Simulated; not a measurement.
# The substitutional impurity Hf_Si in SiC (F-43m) at charge −1

How does the lattice of SiC (F-43m) respond to Hf_Si at charge −1, and which states lie at the filling edge? The model is a cell of 54 host atoms with 1 Si taken out and 1 Hf put in.

Program: an electronic-structure code. Level of theory: plane-wave PAW DFT, r2SCAN; relaxation and single points of a defect supercell at fixed charge in a uniform background. Results are calculated unless marked as measured.

### Step 1. The structure

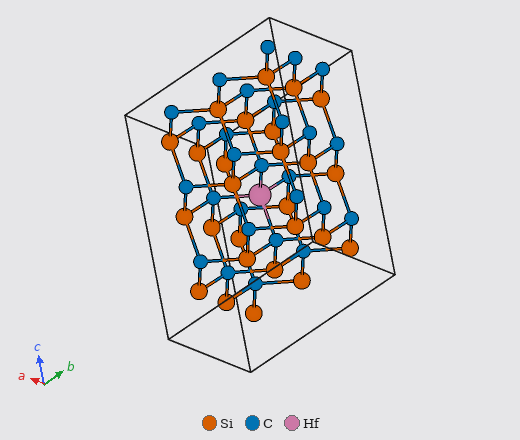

The cell as given, slightly off an axis (silicon orange, carbon blue, hafnium pink).

The cell holds 54 atoms: 26 Si, 27 C and 1 Hf. Its edges and angles: a = 9.242 Å, b = 9.242 Å, c = 9.242 Å, α = 60.0°, β = 60.0°, γ = 60.0°. It derives from SiC (space group F-43m). Nearest the centre at fractional (0.333, 0.667, 0.667): Hf35 at 0.00 Å, C30 at 1.89 Å, C34 at 1.89 Å, C36 at 1.89 Å, C18 at 1.89 Å, Si25 at 3.08 Å, Si23 at 3.08 Å, Si13 at 3.08 Å. The cell carries charge −1.

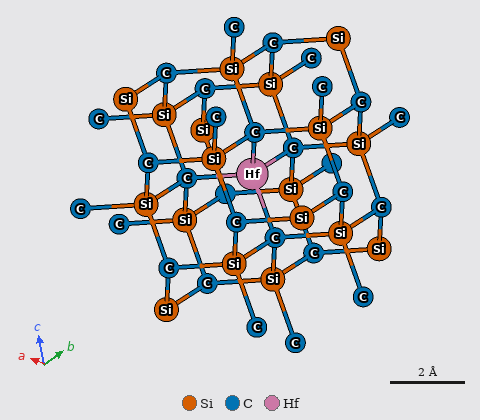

The atoms within 5 Å of the centre.

Coordinates:

```xyz
54
Lattice="0.0000 6.5349 6.5349 6.5349 0.0000 6.5349 6.5349 6.5349 0.0000" Properties=species:S:1:pos:R:3 pbc="T T T"
Si    0.0000    0.0000    0.0000
C     1.0891    1.0891    1.0891
Si    2.1783    2.1783    0.0000
C     3.2674    3.2674    1.0891
Si    4.3566    4.3566    0.0000
C     5.4457    5.4457    1.0891
Si    2.1783    0.0000    2.1783
C     3.2674    1.0891    3.2674
Si    4.3566    2.1783    2.1783
C     5.4457    3.2674    3.2674
Si    6.5349    4.3566    2.1783
C     7.6240    5.4457    3.2674
Si    4.3566    0.0000    4.3566
C     5.4457    1.0891    5.4457
Si    6.5349    2.1783    4.3566
C     7.6240    3.2674    5.4457
Si    8.7132    4.3566    4.3566
C     9.8023    5.4457    5.4457
Si    0.0000    2.1783    2.1783
C     1.0891    3.2674    3.2674
Si    2.1783    4.3566    2.1783
C     3.2674    5.4457    3.2674
Si    4.3566    6.5349    2.1783
C     5.4457    7.6240    3.2674
Si    2.1783    2.1783    4.3566
C     3.2674    3.2674    5.4457
Si    4.3566    4.3566    4.3566
C     5.4457    5.4457    5.4457
Si    6.5349    6.5349    4.3566
C     7.6240    7.6240    5.4457
Si    4.3566    2.1783    6.5349
C     5.4457    3.2674    7.6240
Si    6.5349    4.3566    6.5349
C     7.6240    5.4457    7.6240
Hf    8.7132    6.5349    6.5349
C     9.8023    7.6240    7.6240
Si    0.0000    4.3566    4.3566
C     1.0891    5.4457    5.4457
Si    2.1783    6.5349    4.3566
C     3.2674    7.6240    5.4457
Si    4.3566    8.7132    4.3566
C     5.4457    9.8023    5.4457
Si    2.1783    4.3566    6.5349
C     3.2674    5.4457    7.6240
Si    4.3566    6.5349    6.5349
C     5.4457    7.6240    7.6240
Si    6.5349    8.7132    6.5349
C     7.6240    9.8023    7.6240
Si    4.3566    4.3566    8.7132
C     5.4457    5.4457    9.8023
Si    6.5349    6.5349    8.7132
C     7.6240    7.6240    9.8023
Si    8.7132    8.7132    8.7132
C     9.8023    9.8023    9.8023
```

Screening for the image-charge correction: ε∞ = 7.06, ε0 = 10.43, computed on the host (DFPT, PBEsol, on the r2SCAN cell), and a cell off the functional's own equilibrium shifts the ionic part.

The cell's shortest repeat is 9.2 Å.

The total moment is held at 1 μB.

### Step 2. Relaxation, r2SCAN

Random displacements of about 0.05 Å break the site symmetry at the start, so that the relaxation can reach a distorted minimum if there is one. Forces are taken on a 2×2×2 shifted mesh. The cell holds 1 electron more than the neutral one, with a uniform background that keeps it neutral on the whole. The electron count is odd, so at least one spin is unpaired; this run locks the moment at 1 μB.

Input file qm1_M1.relax/input.yaml:

```yaml
crystal:
  lattice:
    - [0.0, 2.17829624, 2.17829624]
    - [2.17829624, 0.0, 2.17829624]
    - [2.17829624, 2.17829624, 0.0]
  atoms:
    - { symbol: Si, position: [0.0, 0.0, 0.0] }
    - { symbol: C, position: [0.25, 0.25, 0.25] }
  supercell: [3, 3, 3]
  defects: [{ substitution: { at: 34, symbol: Hf } }]
total_charge: -1
basis:
  ecutwfc: 500
  xc_grid: 2
hamiltonian:
  xc: r2scan
  pseudopotentials: { kind: paw, paw: { folder: soft_1 } }
kpoints:
  mp_grid: { grid: [2, 2, 2], shift: [0.5, 0.5, 0.5] }
magnetization:
  spin_polarized: true
  initial_magnetization: 1
  spin_locking: { lock_magnetization: hard }
scf:
  occupations: { method: fixed }
  max_iter: 80
output:
  forces: true
  charged_corrections: { epsilon: 7.06, static_epsilon: 10.43 }
relax:
  f_tol: 0.02
  max_steps: 80
  random_displacement: { amplitude: 0.05, seed: 7260 }
checkpoint:
  write: "../qm1_M1.relax.run"
  compress: false
  write_wavefunctions: true
  write_every: 100000
```

Started as:

```console
$ dft run input.yaml --threads 4 --pin off --max-ram 7536MiB --backend cpu --events-out ev --progress --plain --runs-dir out
```

Numbers of over 12 decimals in the logs are rounded to 6 here.

What it wrote:

```text
[... repeated set-up lines and file paths are left out, and long positions are rounded to six places ...]
Warning: This run holds its total moment fixed (magnetization.spin_locking.lock_magnetization: hard) and mixes its density by anderson or broyden (scf.mixing.algorithm, typed or taken by auto). [...]
Engine: dft, aarch64-unknown-linux-gnu
Pseudopotentials: kind: paw
Pseudopotential: Si, paw, valence charge 4, recommended cutoff 500 eV (meta_gga), soft_1/Si.paw
Pseudopotential: C, paw, valence charge 4, recommended cutoff 500 eV (meta_gga), soft_1/C.paw
Pseudopotential: Hf, paw, valence charge 26, recommended cutoff 500 eV (meta_gga), soft_1/Hf.paw
Functional definition: r2SCAN
  parameter k0 = 0.174
  parameter k1 = 0.065
  parameter a1 = 4.9479
  exchange = r2scan_x(k0 = k0, k1 = k1, a1 = a1)
  correlation = r2scan_c
Crystal: 54 atoms, lattice volume = 558.142 Å³
Basis set: ecut = 500 eV, 14163 PW (Γ), exchange–correlation on 144×144×144 points (8 copies of the dense FFT grid, shifted against one another)
Bands: 174, of which v1, the nominal top of the filled ones, is band 120 counted from 1 (119 counted from 0)
Symmetry: 1 space group operations
k-points: 4 of 8 (time reversal used)
Non-local potential: Si, projectors of the file, l = 0: 2, l = 1: 2, l = 2: 1
Non-local potential: C, projectors of the file, l = 0: 2, l = 1: 2, l = 2: 1
Non-local potential: Hf, projectors of the file, l = 0: 3, l = 1: 2, l = 2: 2, l = 3: 3
PAW form: soft (Blöchl's): semilocal exchange-correlation on the pseudo side does not see the compensation charge
PAW frozen core: Si, regenerated for the run's functional (the file was generated under x = pbe(κ = 0.804, μ = 0.219515), c = pbe(β = 0.066725))
PAW frozen core: C, regenerated for the run's functional (the file was generated under x = pbe(κ = 0.804, μ = 0.219515), c = pbe(β = 0.066725))
PAW frozen core: Hf, regenerated for the run's functional (the file was generated under x = pbe(κ = 0.804, μ = 0.219515), c = pbe(β = 0.066725))
PAW one-centre angular grid: Si, 302 points (default); XC on 160 Gauss nodes
PAW one-centre angular grid: C, 302 points (default); XC on 219 of its mesh's 2255 points in the sphere
PAW one-centre angular grid: Hf, 974 points (default); XC on 224 Gauss nodes
Initial density: superposition of atomic densities (chi_scale 0.1, normalization cell, long waves kept (reshape's long-wave potential 0.31 eV rms))
Starting moments: Σ|m| = 1 μB on 54 of 54 sites
Initial wavefunctions: pseudopotential atomic-orbital guess
Functional: x = r2scan, c = r2scan; τ floored in thin density (d = 2e-4 eV/Å³)
SCF iter   1: F=—  HF=-39188.141817 eV  |F-HF|=—  |Δ(HF+E_count)|=         —  Δρ=7.41e-2 (↑7.41e-2 ↓7.34e-2)  dr2=1.86e2  dr2_τ=4.12e0  dr2_m=1.04e-1  M=1.000 μB ∫|m|=1.005 μB  β_m=1.20  ethr=3.10e-3  ⟨swp⟩=4.8  Hψ=4718  notcnv=0  defer=416
preconditioner: auto → Resta (q_TF=auto, 2.369 Å⁻¹)  ε∞=3.9  [insulator: Δε(μ)=0.174 eV  Ē_g=14.083 eV  n_scr=136 (ndim 8)  ℏωp=23.9 eV  f_vac=0.000  ε∞_Penn≈3.9]
spin=Collinear: Resta preconditioning applied to the charge; magnetization (m = ρ↑ − ρ↓) channel mixes plain (no charge-response kernel on spin).
SCF iter   2: F=—  HF=-39152.934497 eV  |F-HF|=—  |Δ(HF+E_count)|=    3.52e1  Δρ=4.43e-2 (↑4.30e-2 ↓4.43e-2)  dr2=5.80e1  dr2_τ=2.42e-1  dr2_m=7.10e-2  M=1.000 μB ∫|m|=1.044 μB  β_m=1.20  ethr=3.10e-3  ⟨swp⟩=4.0  Hψ=2535  notcnv=0  defer=408  κ⁻¹=1.0e0(r=1)
SCF iter   3: F=—  HF=-39141.742778 eV  |F-HF|=—  |Δ(HF+E_count)|=    1.12e1  Δρ=1.68e-2 (↑1.68e-2 ↓1.67e-2)  dr2=4.43e0  dr2_τ=4.66e-2  dr2_m=5.48e-2  M=1.000 μB ∫|m|=1.219 μB  β_m=1.20  ethr=3.10e-3  ⟨swp⟩=3.5  Hψ=2489  notcnv=0  defer=407  κ⁻¹=7.0e-2(r=2)
SCF iter   4: F=—  HF=-39142.191054 eV  |F-HF|=—  |Δ(HF+E_count)|=   4.48e-1  Δρ=1.10e-2 (↑1.10e-2 ↓1.10e-2)  dr2=1.56e0  dr2_τ=8.72e-3  dr2_m=2.32e-3  M=1.000 μB ∫|m|=1.092 μB  β_m=1.20  ethr=1.86e-3  ⟨swp⟩=2.9  Hψ=2064  notcnv=0  defer=418  κ⁻¹=4.4e-3(r=3)
SCF iter   5: F=—  HF=-39142.444849 eV  |F-HF|=—  |Δ(HF+E_count)|=   2.54e-1  Δρ=3.60e-3 (↑3.44e-3 ↓3.60e-3)  dr2=1.69e-1  dr2_τ=2.49e-3  dr2_m=2.65e-3  M=1.000 μB ∫|m|=1.026 μB  β_m=1.20  ethr=6.52e-4  ⟨swp⟩=2.6  Hψ=1619  notcnv=0  defer=418  κ⁻¹=1.6e-3(r=4)
SCF iter   6: F=—  HF=-39142.492952 eV  |F-HF|=—  |Δ(HF+E_count)|=   4.81e-2  Δρ=1.05e-3 (↑1.05e-3 ↓1.03e-3)  dr2=1.83e-2  dr2_τ=1.72e-4  dr2_m=1.70e-4  M=1.000 μB ∫|m|=1.028 μB  β_m=1.20  ethr=7.06e-5  ⟨swp⟩=2.0  Hψ=2031  notcnv=0  defer=420  κ⁻¹=1.6e-4(r=5)
SCF iter   7: F=—  HF=-39142.492887 eV  |F-HF|=—  |Δ(HF+E_count)|=   6.48e-5  Δρ=5.96e-4 (↑5.94e-4 ↓5.96e-4)  dr2=4.91e-3  dr2_τ=4.26e-5  dr2_m=1.80e-5  M=1.000 μB ∫|m|=1.040 μB  β_m=1.20  ethr=7.67e-6  ⟨swp⟩=2.0  Hψ=1735  notcnv=0  defer=420  κ⁻¹=4.1e-5(r=6)
SCF iter   8: F=—  HF=-39142.493218 eV  |F-HF|=—  |Δ(HF+E_count)|=   3.31e-4  Δρ=2.77e-4 (↑2.74e-4 ↓2.77e-4)  dr2=8.94e-4  dr2_τ=9.23e-6  dr2_m=5.27e-6  M=1.000 μB ∫|m|=1.041 μB  β_m=1.20  ethr=2.05e-6  ⟨swp⟩=2.0  Hψ=2315  notcnv=0  defer=420  κ⁻¹=3.9e-6(r=7)
SCF iter   9: F=—  HF=-39142.493567 eV  |F-HF|=—  |Δ(HF+E_count)|=   3.49e-4  Δρ=1.22e-4 (↑1.22e-4 ↓1.11e-4)  dr2=1.85e-4  dr2_τ=1.20e-6  dr2_m=1.51e-6  M=1.000 μB ∫|m|=1.038 μB  β_m=1.20  ethr=3.74e-7  ⟨swp⟩=2.5  Hψ=1958  notcnv=0  defer=420  κ⁻¹=9.0e-7(r=8)
SCF iter  10: F=—  HF=-39142.493686 eV  |F-HF|=—  |Δ(HF+E_count)|=   1.19e-4  Δρ=5.03e-5 (↑4.62e-5 ↓5.03e-5)  dr2=3.35e-5  dr2_τ=3.07e-7  dr2_m=4.34e-7  M=1.000 μB ∫|m|=1.038 μB  β_m=1.20  ethr=7.74e-8  ⟨swp⟩=2.0  Hψ=1955  notcnv=0  defer=420  κ⁻¹=3.8e-7(r=8)
SCF iter  11: F=—  HF=-39142.493692 eV  |F-HF|=—  |Δ(HF+E_count)|=   6.47e-6  Δρ=2.25e-5 (↑2.25e-5 ↓2.20e-5)  dr2=6.22e-6  dr2_τ=7.38e-8  dr2_m=1.36e-7  M=1.000 μB ∫|m|=1.039 μB  β_m=1.20  ethr=4.18e-9  ⟨swp⟩=4.0  Hψ=3971  notcnv=0  κ⁻¹=1.9e-6(r=8)
SCF iter  12: F=—  HF=-39142.493691 eV  |F-HF|=—  |Δ(HF+E_count)|=   1.13e-6  Δρ=7.87e-6 (↑7.87e-6 ↓7.18e-6)  dr2=8.17e-7  dr2_τ=1.22e-8  dr2_m=4.48e-8  M=1.000 μB ∫|m|=1.039 μB  β_m=1.20  ethr=2.60e-9  ⟨swp⟩=3.0  Hψ=3336  notcnv=0  κ⁻¹=8.2e-7(r=8)
SCF iter  13: F=-39142.493692 eV  HF=-39142.493691 eV  |F-HF|=1.56e-7  |Δ(HF+E_count)|=   2.15e-7  Δρ=2.99e-6 (↑2.91e-6 ↓2.99e-6)  dr2=2.10e-7  dr2_τ=1.72e-9  dr2_m=3.26e-9  M=1.000 μB ∫|m|=1.038 μB  ethr=3.42e-10  ⟨swp⟩=3.0  Hψ=3326  notcnv=0
SCF 1 converged in 13 iterations: F = -39142.493692 eV  dr2 = 2.10e-7
  greatest PAW one-centre occupation: 0.998 electrons in one spin orbital (limit 2), on the Hf atom at site 34 (counted from 0), in its partial waves of l = 0
relax step   1: F+E_penalty+E_count = -39142.49369152 eV  Δ(F+E_penalty+E_count) = +0.000e0 eV  max|allowed force component| = 5.482e0 eV/Å  Δτ_max = 0.0000 Å  (13 SCF iters, dr2 threshold 1.00e-5 eV, accepted)
[... the SCF cycles and remarks between the steps are left out from here to the last step ...]
relax step   2: F+E_penalty+E_count = -39146.04649338 eV  Δ(F+E_penalty+E_count) = -3.553e0 eV  max|allowed force component| = 1.211e0 eV/Å  Δτ_max = 0.1811 Å  (8 SCF iters, dr2 threshold 1.00e-4 eV, accepted)
relax step   3: F+E_penalty+E_count = -39146.59122940 eV  Δ(F+E_penalty+E_count) = -5.447e-1 eV  max|allowed force component| = 5.151e-2 eV/Å  Δτ_max = 0.0480 Å  (7 SCF iters, dr2 threshold 9.16e-5 eV, accepted)
relax step   4: F+E_penalty+E_count = -39146.59123338 eV  Δ(F+E_penalty+E_count) = -3.971e-6 eV  max|allowed force component| = 5.192e-2 eV/Å  Δτ_max = 0.0000 Å  (6 SCF iters, accepted)
relax step   5: F+E_penalty+E_count = -39146.59153750 eV  Δ(F+E_penalty+E_count) = -3.041e-4 eV  max|allowed force component| = 3.605e-2 eV/Å  Δτ_max = 0.0087 Å  (8 SCF iters, accepted)
relax step   6: F+E_penalty+E_count = -39146.59202230 eV  Δ(F+E_penalty+E_count) = -4.848e-4 eV  max|allowed force component| = 6.427e-3 eV/Å  Δτ_max = 0.0061 Å  (6 SCF iters, dr2 threshold 6.27e-7 eV, accepted)
iter 1 solved again at ethr=1.18e-10 eV; its pass at ethr=3.10e-3 eV (dr2=2.82e-7 eV) is discarded
SCF iter   1: F=—  HF=-39146.592022 eV  |F-HF|=—  |Δ(HF+E_count)|=         —  Δρ=4.79e-6 (↑4.68e-6 ↓4.79e-6)  dr2=2.82e-7  dr2_τ=2.96e-9  dr2_m=2.58e-10  M=1.000 μB ∫|m|=1.041 μB  β_m=1.20  ethr=1.18e-10  ⟨swp⟩=1.0  Hψ=3264  notcnv=0  defer=380
SCF iter   2: F=—  HF=-39146.592022 eV  |F-HF|=—  |Δ(HF+E_count)|=   1.35e-8  Δρ=3.34e-6 (↑3.34e-6 ↓3.34e-6)  dr2=1.39e-7  dr2_τ=1.43e-9  dr2_m=4.61e-12  M=1.000 μB ∫|m|=1.041 μB  β_m=1.20  ethr=1.18e-10  ⟨swp⟩=2.0  Hψ=1246  notcnv=0  defer=380  κ⁻¹=1.0e0(r=1)
SCF iter   3: F=-39146.592022 eV  HF=-39146.592022 eV  |F-HF|=9.34e-9  |Δ(HF+E_count)|=   4.10e-8  Δρ=1.07e-6 (↑1.07e-6 ↓1.06e-6)  dr2=1.52e-8  dr2_τ=1.72e-10  dr2_m=2.40e-11  M=1.000 μB ∫|m|=1.041 μB  ethr=4.18e-11  ⟨swp⟩=4.0  Hψ=3992  notcnv=0
SCF 7 converged in 3 iterations: F = -39146.592022 eV  dr2 = 1.52e-8
relax step   7: F+E_penalty+E_count = -39146.59202236 eV  Δ(F+E_penalty+E_count) = -6.408e-8 eV  max|allowed force component| = 6.401e-3 eV/Å  Δτ_max = 0.0000 Å  (3 SCF iters, accepted)
NSCF: frozen V_eff on 4 k-points
the band table was solved once a step of the walk had ended and its energy, with any forces and stress, was formed, with the checks that follow a solve (7766 applications of the Hamiltonian). They found nothing against the state; [...]
iter 1 solved again at ethr=6.34e-12 eV; its pass at ethr=3.10e-3 eV (dr2=1.52e-8 eV) is discarded
SCF iter   1: F=—  HF=-39146.592022 eV  |F-HF|=—  |Δ(HF+E_count)|=         —  Δρ=1.07e-6 (↑1.07e-6 ↓1.06e-6)  dr2=1.52e-8  dr2_τ=1.71e-10  dr2_m=2.40e-11  M=1.000 μB ∫|m|=1.041 μB  β_m=1.20  ethr=6.34e-12  ⟨swp⟩=1.0  Hψ=3896  notcnv=0
SCF iter   2: F=-39146.592022 eV  HF=-39146.592022 eV  |F-HF|=5.70e-9  |Δ(HF+E_count)|=   4.49e-9  Δρ=8.11e-7 (↑8.11e-7 ↓8.11e-7)  dr2=9.10e-9  dr2_τ=6.57e-11  dr2_m=7.92e-13  M=1.000 μB ∫|m|=1.041 μB  ethr=6.34e-12  ⟨swp⟩=2.1  Hψ=2381  notcnv=0
SCF 8 converged in 2 iterations: F = -39146.592022 eV  dr2 = 9.10e-9
NSCF: frozen V_eff on 4 k-points
the band table was solved once a step of the walk had ended and its energy, with any forces and stress, was formed, with the checks that follow a solve (5070 applications of the Hamiltonian). They found nothing against the state; [...]
SCF converged after 2 iterations
Stability not checked: this state was not tested for a lower state beside it, because the mixer in use, unlike msr1, does not test its closes by its own steps (another_mixer; see scf.mixing.algorithm and scf.lower_state_search)
Magnetization: 1.0000 μB (120.0000 up, 119.0000 down)
Absolute magnetization: 1.0443 μB (∫|ρ↑−ρ↓|, with the PAW one-centre terms)
Spin contamination: 0.0010 ħ² per cell (⟨S²⟩ above its minimum at these occupations)
Per-site moments (μB) at R_I (Å): [(0.00374874, 0.778181), (0.000918448, 0.777778), (0.00380749, 0.777782), [... 51 left out ...]
Free energy (F): -39146.592022 eV
Harris-Foulkes:  -39146.592022 eV  (|F-HF|=5.70e-9)
Internal energy: -39146.592022 eV  (E = F + TS)
E sigma→0 (E₀):  -39146.592022 eV
Fermi energy:    12.251513 (↑ 12.507593, ↓ 9.702771) eV
--- Per-component energies (eV) ---
  E_band       = 582.035074
  E_kinetic    = 4020.866432
  E_local      = -12459.587526  (includes V_loc(G=0)·N_el)
  E_nonlocal   = 1229.815774
  E_hartree    = 5695.923879
  E_xc         = -2956.273262
  E_vxc        = -3436.627952  (∫ρ·V_xc dr)
  E_paw        = -23945.941611  (= ΣΔE_a)
  E_vpaw       = -325.674064  (= ΣTr[D̂ρ^β])
  E_aug_tail   = 0.000463  (compensation charges beyond the density's cutoff)
  E_vtau       = 161.394565  (kinetic-family band-sum trace: ∫τ·v_τ [+ j·A + Jᵃ·Aᵃ] dr)
  E_ewald      = -10729.061571
  E_core_change = -2.334601  (= ΣΔE_core)
  E_smearing   = -0.000000  (= −TS)
  E_closure    = 0.000000  (closes the sum)
  E_deformation_potential = -18.650415  (in the stress; not in F)
  Σ components = -39146.592022   (vs F -39146.592022, Δ=0.00e0)
--- Forces (eV/Å), atoms counted from 1 ---
  atom   1  Si    -0.00555571     0.00269753     0.00011507
  atom   2  C     -0.00135038     0.00017973    -0.00008819
  [... 2 atoms left out ...]
  atom   5  Si    -0.00242343     0.00285792     0.00128004
  [... 7 atoms left out ...]
  atom  13  Si    -0.00108200     0.00280417     0.00328787
  [... 4 atoms left out ...]
  atom  18  C      0.00038190     0.00146521     0.00156028
  [... 4 atoms left out ...]
  atom  23  Si    -0.00445311    -0.00020891    -0.00336580
  [... 6 atoms left out ...]
  atom  30  C      0.00098431     0.00080573     0.00247693
  atom  31  Si    -0.00322429    -0.00620481    -0.00050007
  [... 2 atoms left out ...]
  atom  34  C      0.00029400     0.00115010     0.00231238
  atom  35  Hf     0.00472121     0.00525719     0.00573154
  atom  36  C     -0.00531679    -0.00227164    -0.00311230
  [... 16 atoms left out ...]
  atom  53  Si    -0.00047843    -0.00612166    -0.00589373
  [... 1 atom left out ...]
  max |Σ_I F_I| component: 1.76e-3 eV/Å
--- Charged-cell corrections in eV (Makov–Payne, q = -1.000 e, ε = 10.430) ---
  F (periodic)     = -39146.592022  (uncorrected; the corrections below are reported, never added to it)
  E_corr1          = +0.242156  (monopole, q²α_M/2εL)
  F Makov-Payne    = -39146.349866  (F + E_corr1; no measured alignment; for a localised charge, not one spread in a band: unchecked)
  no potential alignment in this run, which stands beside a crystal: run the host's input off dft write-host-input, and read the two finished runs by dft place-levels (neither reads a slab, a wire or a sheet, whose cell leaves a vacuum)
--- Band table (eV; the first three rows and the last of 8) ---
  k-point 0 ↑: bands = ["-52.0251", "-20.2963", "-20.2963", "-20.2880", [... 166 left out ...] "18.6190", "18.6190", "18.7353", "18.9894"]
  k-point 1 ↑: bands = ["-52.0251", "-20.2963", "-20.2963", "-20.2880", [... 166 left out ...] "18.4511", "18.4956", "18.5705", "18.6768"]
  [... further k-points left out ...]
--- Relaxed structure (7 steps of the walk, 7 accepted, 0 SCFs on fresh bases) ---
  F+E_penalty+E_count = -39146.59202236 eV   max|allowed force component| = 6.401e-3 eV/Å
  atoms:
    - { symbol: Si, position: [-0.000334, -7.310367009238461e-5, 0.000121] }
    - { symbol: C, position: [0.083248, 0.083162, 0.083361] }
    [... 2 atoms left out ...]
    - { symbol: Si, position: [-0.003451, 0.001941, 0.667337] }
    [... 7 atoms left out ...]
    - { symbol: Si, position: [-0.003457, 0.667136, 0.002141] }
    [... 4 atoms left out ...]
    - { symbol: C, position: [0.057993, 0.758227, 0.758431] }
    [... 4 atoms left out ...]
    - { symbol: Si, position: [0.333511, 0.002113, 0.667395] }
    [... 6 atoms left out ...]
    - { symbol: C, position: [0.424542, 0.391666, 0.758434] }
    - { symbol: Si, position: [0.333519, 0.667184, 0.002329] }
    [... 2 atoms left out ...]
    - { symbol: C, position: [0.424534, 0.758217, 0.391896] }
    - { symbol: Hf, position: [0.333197, 0.666872, 0.667100] }
    - { symbol: C, position: [0.424844, 0.758533, 0.758743] }
    [... 16 atoms left out ...]
    - { symbol: Si, position: [0.668444, 0.667191, 0.667401] }
    [... 1 atom left out ...]
```

Run time: 6.8 min. Hardware: 4 threads of Arm Neoverse V1, shared host; peak memory 3.5 GiB; 26 min of CPU time.

(Continued in part 2 of 2.)

[Logs are printed without paths, hosts, clocks, repeated set-up lines and the standing remarks that a program may print on its own settings, such as how far it seeks lower states.]

[Hosts, paths, dates, database ids (printed as entryN), source tags and the programs' standing remarks are cut or masked in the printed files.]

[A defect's name tells the site on which it was built; relaxed atoms can leave that site.]

[For some hosts the program warned that the k-mesh of the response run may be too coarse for force constants and the static dielectric constant; such warnings are not shown here.]
